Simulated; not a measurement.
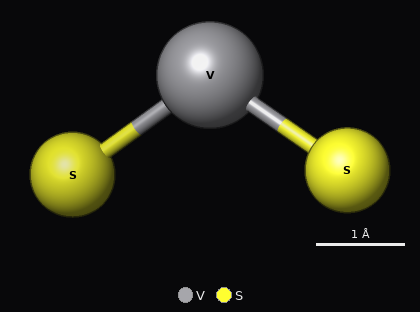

Figure 1. The input geometry (ball-and-stick view, seen at an oblique angle). Sticks mark near contacts.

# Single-point calculation of VS$_{2}$

The run: single-point calculation of VS$_{2}$, multiplicity 2. Method and program: UHF/STO-3G.

The geometry comes from this level: PBE0-D4/def2-TZVP.

**Input**
```yaml
crystal:
  periodic: [false, false, false]
  atoms:
    - {symbol: V, position_ang: [-0.142358, -0.189968, 0.703284]}
    - {symbol: S, position_ang: [1.115842, 1.309153, 0.187792]}
    - {symbol: S, position_ang: [-0.973484, -1.119185, -0.891066]}
basis:
  gaussian: {orbitals: STO-3G}
magnetization: {spin_polarized: true, initial_magnetization: 1}
hamiltonian: {xc: hf}
scf: {omitted_lower_state_checks: [starts]}
output: {orbitals: {seedname: orbitals}}
```

Machine: 4 threads of Intel Xeon @ 2.50GHz, 163 GiB of memory available, shared host.

Command:
```bash
dft run in.yaml --threads 4 --pin off --events-out ev --progress --plain --max-ram 3916MiB
```

**Log**
```
Functional definition: HF
  name "HF"
  cite "Fock, Z. Phys. 61, 126 (1930) doi:10.1007/BF01340294"
  parent pbe
  exchange = exact_x
  correlation = 0
these checks for a lower state are left out or cut short: starts
445 factors; integrals over basis functions are off by at most 2.9e-4 eV
mean field evaluation 1: about -46762.9515 eV, gradient 5.3e1 eV
mean field evaluation 2: about -46762.9940 eV, gradient 5.3e1 eV
mean field evaluation 4: about -46786.8278 eV, gradient 1.2e1 eV
mean field evaluation 8: about -46788.1732 eV, gradient 1.3e0 eV
mean field evaluation 16: about -46789.2004 eV, gradient 1.9e-1 eV
mean field evaluation 32: about -46789.5322 eV, gradient 5.6e-6 eV
mean field -46789.53221631 eV, -1719.4835938653 hartree, gradient 2.5e-6 eV, S^2 2.235520; 0 other end points of the search recorded, 0 dependent functions left out
reference -46789.53221631 eV, -1719.4835938653 hartree; 28, 27 occupied and 8, 9 virtual orbitals, 445 factors
Total energy: -46789.53221631 eV, -1719.4835938653 hartree
Checks for a lower state left out: starts
```

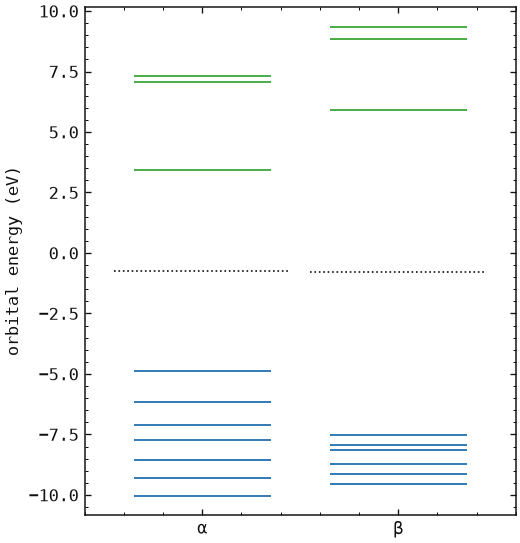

Figure 2. Orbital energies near the frontier for α and β spins; the dotted line parts filled from empty levels, and levels within 0.02 eV of each other stand side by side. α: highest filled −4.90 eV, lowest empty 3.42 eV, 8.32 eV apart; β: highest filled −7.53 eV, lowest empty 5.92 eV, 13.45 eV apart.

**Key numbers**

```json
{"quantity": "outcome", "value": "converged"}
{"quantity": "total energy", "value": "−46789.5322 eV"}
{"quantity": "⟨S²⟩", "value": "2.236"}
{"quantity": "SCF solution under orbital rotations", "value": "stable"}
{"quantity": "HOMO (either spin)", "value": "−4.90 eV"}
{"quantity": "LUMO (either spin)", "value": "3.42 eV"}
{"quantity": "wall time", "value": "0.9 s (CPU time 2.6 s)"}
{"quantity": "peak memory", "value": "0.29 GiB"}
```

⟨S²⟩ is 2.24 against 0.75 for a pure state: the solution is spin-contaminated.
